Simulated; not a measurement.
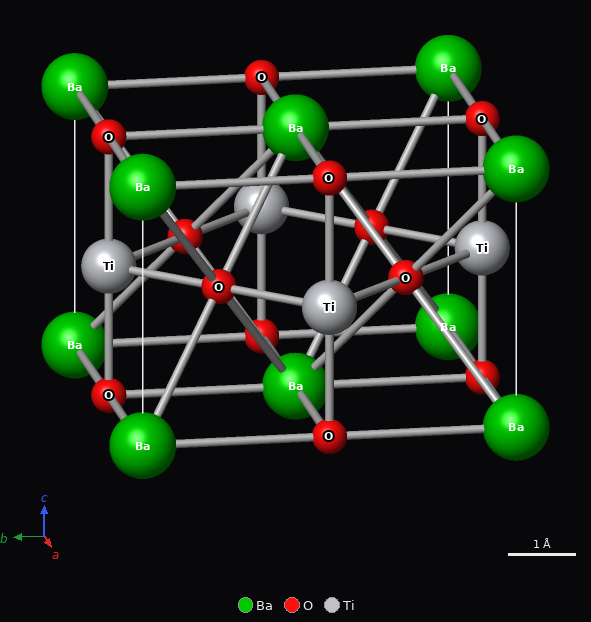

Fig. 1: The structure as given in the input (ball-and-stick view of the cell of the calculation, seen slightly off an axis).

## Run report: BaTiO3, single-point calculation

The run: single-point calculation of BaTiO3 (10 atoms in the cell). Method and program: DFT, LDA, plane waves, PAW, Ueff = 1.82 eV on Ti d, no spin polarisation.

The structure derives from an entry of the Crystallography Open Database.

**Input file**
```yaml
crystal:
  lattice:
    - [4.04423565, 4.04423565, 0.0]
    - [4.04423565, -4.04423565, 0.0]
    - [0.0, 0.0, 4.04423565]
  atoms:
    - { symbol: Ba, position: [0.0, 0.0, 0.0] }
    - { symbol: Ba, position: [0.5, 0.5, 0.0] }
    - { symbol: O, position: [0.0, 0.5, 0.0] }
    - { symbol: O, position: [0.5, 0.0, 0.0] }
    - { symbol: O, position: [0.25, 0.75, 0.5] }
    - { symbol: O, position: [0.75, 0.25, 0.5] }
    - { symbol: O, position: [0.25, 0.25, 0.5] }
    - { symbol: O, position: [0.75, 0.75, 0.5] }
    - { symbol: Ti, position: [0.0, 0.5, 0.5] }
    - { symbol: Ti, position: [0.5, 0.0, 0.5] }
  symmetry: { tolerance: 0.0003 }
kpoints:
  mp_grid: { grid: [3, 3, 5], shift: [0, 0, 0] }
magnetization:
  spin_polarized: false
scf:
  occupations: { method: methfessel_paxton, width: 0.01 }
hamiltonian:
  pseudopotentials: { kind: paw }
  xc: lda
  hubbard:
    projectors: all-electron-ortho-atomic
    sites: [{ species: Ti, l: d, u_eff: 1.82 }]
basis:
  ecutwfc: "300 eV"
output:
  forces: true
  stress: true
  eigenvalues: true
```

Hardware: 1 thread of an x86-64 CPU, shared host.

Launch command:
```bash
dft run input.yaml --threads 1 --pin off --max-ram 2560MiB --backend cpu --events-out ev --progress --plain --runs-dir out
```

**Output**
```
Warning: basis.ecutwfc = 300 eV is below the records' recommended 420 eV, and the density's cutoff is lower with it unless basis.ecutrho_ratio is high enough to keep the records' density cutoff: compare with a run at a higher cutoff
Ba: projections on atomic orbitals take those of the free atom [Kr 4d10] 5s2 5p6 6s2, of charge +0.00 (hamiltonian.pseudopotentials.projection_atoms); the dataset's partial waves leave at most 9.7e-6 of an orbital's norm unspanned inside its sphere
O: projections on atomic orbitals take those of the free atom [He] 2s2 2p4, of charge +0.00 (hamiltonian.pseudopotentials.projection_atoms); the dataset's partial waves leave at most 1.9e-8 of an orbital's norm unspanned inside its sphere
Ti: projections on atomic orbitals take those of the free atom [Ne] 3s2 3p6 3d2 4s2, of charge +0.00 (hamiltonian.pseudopotentials.projection_atoms); the dataset's partial waves leave at most 4.1e-7 of an orbital's norm unspanned inside its sphere
Engine: dft, x86_64-unknown-linux-gnu
Pseudopotentials: kind: paw
Pseudopotential: Ba, paw, valence charge 10, recommended cutoff 420 eV (normal), Ba.paw
Pseudopotential: O, paw, valence charge 6, recommended cutoff 420 eV (normal), O.paw
Pseudopotential: Ti, paw, valence charge 12, recommended cutoff 420 eV (normal), Ti.paw
Functional definition: SPW92
  exchange = slater_x
  correlation = pw_c
Crystal: 10 atoms, lattice volume = 132.294 Å³
Basis set: ecut = 300 eV, 1535 PW (Γ)
Bands: 50, of which v1, the nominal top of the filled ones, is band 40 counted from 1 (39 counted from 0)
Symmetry: 32 space group operations
Space group: Pm-3m (ITA 221), of the structure as read, at distance tolerance 1.5e-3 Å
k-points: 9 of 45
Non-local potential: Ba, projectors of the file, l = 0: 3, l = 1: 2, l = 2: 2, l = 3: 2
Non-local potential: O, projectors of the file, l = 0: 2, l = 1: 2, l = 2: 1
Non-local potential: Ti, projectors of the file, l = 0: 3, l = 1: 2, l = 2: 3, l = 3: 1
PAW form: soft (Blöchl's): semilocal exchange-correlation on the pseudo side does not see the compensation charge
PAW frozen core: Ba, regenerated for the run's functional, and the local potential with it (the file was generated under x = pbe(κ = 0.804, μ = 0.2195149727645171), c = pbe(β = 0.06672455060314922))
PAW frozen core: O, regenerated for the run's functional, and the local potential with it (the file was generated under x = pbe(κ = 0.804, μ = 0.2195149727645171), c = pbe(β = 0.06672455060314922))
PAW frozen core: Ti, regenerated for the run's functional, and the local potential with it (the file was generated under x = pbe(κ = 0.804, μ = 0.2195149727645171), c = pbe(β = 0.06672455060314922))
PAW one-centre angular grid: Ba, 194 points (default); XC on 64 Gauss nodes
PAW one-centre angular grid: O, 110 points (default); XC on 64 Gauss nodes
PAW one-centre angular grid: Ti, 590 points (default); XC on 64 Gauss nodes
Initial density: superposition of atomic densities (chi_scale 0.1, normalization cell, long waves of neutral atoms under a Hubbard term (reshape's long-wave potential 0.00 eV rms, cloud 2.81 Å wide))
Initial wavefunctions: pseudopotential atomic-orbital guess
Functional: x = slater, c = lda
SCF iter   1: F=—  HF=-19803.642717 eV  |F-HF|=—  |Δ(HF+E_count)|=         —  Δρ=6.94e-2  dr2=6.18e0  ethr=3.10e-3  ⟨swp⟩=6.1  Hψ=1872  notcnv=0
preconditioner: auto → Resta (q_TF=auto, 2.509 Å⁻¹)  ε∞=5.8  [insulator: Δε(μ)=2.433 eV  Ē_g=11.425 eV  σ=0.010 eV  W_gap=1.00  n_scr=38 (ndim 8)  ℏωp=25.0 eV  f_vac=0.000  D(μ)=0.00/eV (n_scr^D=0)  ε∞_Penn≈5.8]
SCF iter   2: F=—  HF=-19802.005335 eV  |F-HF|=—  |Δ(HF+E_count)|=    1.64e0  S|Δr|=    0.00e0  Δρ=2.63e-2  dr2=1.04e0  ethr=3.10e-3  ⟨swp⟩=3.0  Hψ=964  notcnv=0  defer=25
SCF iter   3: F=—  HF=-19801.760958 eV  |F-HF|=—  |Δ(HF+E_count)|=   2.44e-1  S|Δr|=    0.00e0  Δρ=8.96e-3  dr2=1.13e-1  ethr=1.30e-3  ⟨swp⟩=2.1  Hψ=714  notcnv=0  defer=25
SCF iter   4: F=—  HF=-19801.748744 eV  |F-HF|=—  |Δ(HF+E_count)|=   1.22e-2  S|Δr|=    0.00e0  Δρ=8.85e-3  dr2=1.03e-1  ethr=1.41e-4  ⟨swp⟩=3.0  Hψ=890  notcnv=0  defer=24
SCF iter   5: F=—  HF=-19801.730628 eV  |F-HF|=—  |Δ(HF+E_count)|=   1.81e-2  S|Δr|=    0.00e0  Δρ=1.34e-3  dr2=2.03e-3  ethr=1.29e-4  ⟨swp⟩=2.0  Hψ=665  notcnv=0  defer=24
SCF iter   6: F=—  HF=-19801.730612 eV  |F-HF|=—  |Δ(HF+E_count)|=   1.54e-5  S|Δr|=    0.00e0  Δρ=3.33e-4  dr2=1.66e-4  ethr=2.54e-6  ⟨swp⟩=2.3  Hψ=757  notcnv=0  defer=24
SCF iter   7: F=—  HF=-19801.730602 eV  |F-HF|=—  |Δ(HF+E_count)|=   1.08e-5  S|Δr|=    0.00e0  Δρ=1.38e-4  dr2=2.40e-5  ethr=2.08e-7  ⟨swp⟩=2.1  Hψ=610  notcnv=0  defer=24
SCF iter   8: F=—  HF=-19801.730595 eV  |F-HF|=—  |Δ(HF+E_count)|=   6.81e-6  S|Δr|=    0.00e0  Δρ=6.40e-5  dr2=5.40e-6  ethr=3.00e-8  ⟨swp⟩=2.0  Hψ=685  notcnv=0  defer=24
SCF iter   9: F=-19801.730594 eV  HF=-19801.730594 eV  |F-HF|=1.24e-8  |Δ(HF+E_count)|=   9.65e-7  S|Δr|=    0.00e0  Δρ=5.97e-6  dr2=2.83e-8  ethr=1.25e-10  ⟨swp⟩=10.6  Hψ=2428  notcnv=0
SCF 1 converged in 9 iterations: F = -19801.730594 eV  dr2 = 2.83e-8
  greatest PAW one-centre occupation: 0.999 electrons in one spin orbital (limit 2), on the Ti atom at site 9 (counted from 0), in its partial waves of l = 0
```

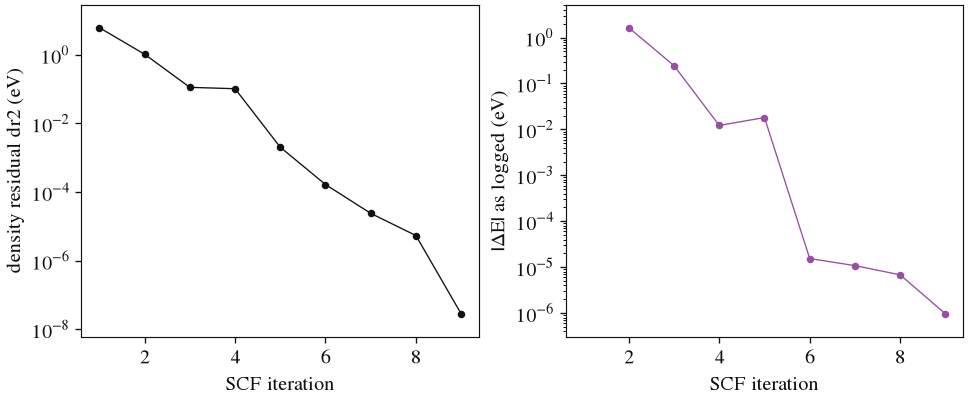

Fig. 2: Convergence of the self-consistent field: density residual dr2 and size of the energy change against the SCF iteration. The residual falls at every step.

```
SCF converged after 9 iterations
Stability not checked: this state was not tested for a lower state beside it, because cold or Methfessel-Paxton smearing, or corrected tetrahedra, fill the levels in a way that the test cannot read (fill_not_monotonic; see scf.lower_state_search)
Free energy (F): -19801.730594 eV
Harris-Foulkes:  -19801.730594 eV  (|F-HF|=1.24e-8)
Internal energy: -19801.730594 eV  (E = F + TS)
E sigma→0 (E₀):  -19801.730594 eV
Fermi energy:    10.502710 eV
Step filling:    the computed levels leave a gap of 1.7820 eV = 178.2 smearing widths at the electron count; against every level under it full and every level over it empty, smearing changes F+E_penalty+E_count by +0.00e0 meV and its σ→0 estimate by +0.00e0 meV
--- Per-component energies (eV) ---
  E_band       = -341.364962
  E_kinetic    = 1943.069639
  E_local      = -4260.620883  (includes V_loc(G=0)·N_el)
  E_nonlocal   = 411.826784
  E_hartree    = 1638.342044
  E_xc         = -973.134294
  E_vxc        = -1088.772151  (∫ρ·V_xc dr)
  E_hubbard    = 3.182223  (on-site DFT+U / exact-exchange correction)
  E_vhub       = 2.183150  (the Hubbard potential's part of the band-sum identity)
  E_paw        = -12982.743804  (= ΣΔE_a)
  E_vpaw       = -625.808059  (= ΣTr[D̂ρ^β])
  E_aug_tail   = 0.069202  (compensation charges beyond the density's cutoff)
  E_ewald      = -5583.519966
  E_core_change = 1.798461  (= ΣΔE_core)
  E_smearing   = -0.000000  (= −TS)
  E_closure    = -0.000000  (closes the sum)
  Σ components = -19801.730594   (vs F -19801.730594, Δ=0.00e0)
--- Forces (eV/Å), atoms counted from 1 ---
  atom   1  Ba     0.00000000    -0.00000000     0.00000000
  atom   2  Ba     0.00000000    -0.00000000     0.00000000
  atom   3  O      0.00000000     0.00000000     0.00000000
  atom   4  O      0.00000000     0.00000000     0.00000000
  atom   5  O      0.00000000     0.00000000     0.00000000
  atom   6  O      0.00000000     0.00000000     0.00000000
  atom   7  O      0.00000000     0.00000000     0.00000000
  atom   8  O      0.00000000     0.00000000     0.00000000
  atom   9  Ti     0.00000000     0.00000000    -0.00000000
  atom  10  Ti     0.00000000    -0.00000000    -0.00000000
  max |Σ_I F_I| component: 7.99e-29 eV/Å
--- Stress (GPa, compression-positive) ---
      -12.225438       0.000000       0.000000
        0.000000     -12.225438       0.000000
        0.000000       0.000000     -12.574230
  P = ⅓ Tr σ = -12.3417 GPa (-123.417 kbar)
--- Band table (eV; the first three rows and the last of 9) ---
  k-point 0: bands = ["-47.1222", "-47.1211", "-23.6359", "-23.6359", "-23.5938", "-23.5926", "-23.5926", "-23.5916", "-15.1255", "-14.9456", "-7.0325", "-6.6141", "-6.2908", "-6.2908", "-6.2729", "-6.2728", "-0.3075", "-0.3075", "-0.2708", "-0.2708", "-0.2708", "0.0860", "5.2690", "5.6680", "5.8444", "7.0305", "7.0305", "7.2232", "7.2233", "7.2233", "7.7608", "8.5125", "8.5132", "8.5132", "8.7043", "8.7043", "9.4418", "9.4422", "9.4422", "9.5325", "11.3937", "11.3937", "11.3951", "12.9713", "12.9713", "13.2148", "13.2159", "13.3470", "14.0089", "14.5272"]
  k-point 1: bands = ["-47.1226", "-47.1208", "-23.6339", "-23.6339", "-23.6101", "-23.6064", "-23.5952", "-23.5952", "-15.0904", "-14.9272", "-7.0541", "-6.4502", "-6.2642", "-6.2511", "-6.2342", "-6.2342", "-0.5316", "-0.5316", "-0.3159", "-0.2145", "-0.2145", "-0.1347", "5.2562", "5.8517", "6.2615", "6.6272", "6.9154", "7.1048", "7.1048", "7.1551", "7.1551", "8.1603", "8.1603", "8.1824", "8.6385", "8.9440", "8.9440", "9.2135", "9.2135", "9.5620", "11.4251", "11.9971", "11.9971", "13.1562", "13.1562", "13.2108", "13.4186", "14.0629", "15.0103", "15.1764"]
  k-point 2: bands = ["-47.1223", "-47.1197", "-23.6342", "-23.6284", "-23.6284", "-23.6278", "-23.5973", "-23.5973", "-15.0320", "-14.8972", "-7.1753", "-6.2483", "-6.1694", "-6.1358", "-6.1358", "-6.1032", "-0.8755", "-0.8755", "-0.8513", "-0.1194", "-0.1194", "0.0802", "5.1003", "5.7794", "5.8778", "5.9678", "6.8358", "6.8358", "7.1169", "7.2456", "7.2456", "7.7576", "7.7817", "7.8346", "7.8346", "8.9095", "8.9095", "9.4943", "9.4943", "9.6117", "11.4765", "12.8215", "12.8215", "13.2117", "13.5035", "13.5035", "13.5857", "14.9669", "16.1154", "16.2969"]
  k-point 8: bands = ["-47.1214", "-47.1209", "-23.6341", "-23.6307", "-23.6292", "-23.6247", "-23.6042", "-23.5960", "-14.9730", "-14.9391", "-6.8257", "-6.5786", "-6.2770", "-6.2370", "-6.2233", "-6.2026", "-0.4763", "-0.4295", "-0.2899", "-0.1640", "-0.1529", "0.0181", "5.3503", "5.5463", "5.9343", "6.0531", "6.1395", "6.1422", "6.9511", "6.9767", "7.1625", "7.2289", "7.3415", "8.0971", "8.3183", "8.6413", "8.8035", "8.8285", "9.3381", "9.4787", "12.6253", "12.8426", "12.9839", "13.0898", "13.0912", "13.3324", "13.9315", "14.7429", "16.2177", "16.6390"]
Occupation matrices written to [file]
```

**Key numbers**

| quantity | value |
| --- | --- |
| outcome | converged |
| space group (tolerance 0.01 Å) | Pm-3m (221) |
| electrons treated | 80 |
| free energy | −19801.7306 eV |
| Fermi energy | 10.503 eV |
| gap on the k-point mesh | 1.78 eV |
| pressure | −12.34 GPa |
| largest force (length of the vector) | under 0.001 eV/Å |
| wall time | 7.3 s |
| peak memory | 0.44 GiB |

**Notes**

Settings chosen away from the usual ones: basis.ecutwfc set to 300 eV (from 500); hamiltonian.xc set to lda (from r2scan). These settings are looser than, or depart from, a standard set-up, so the numbers are not reference values for this system. Warnings of the run: the cutoff is below the recommended one.
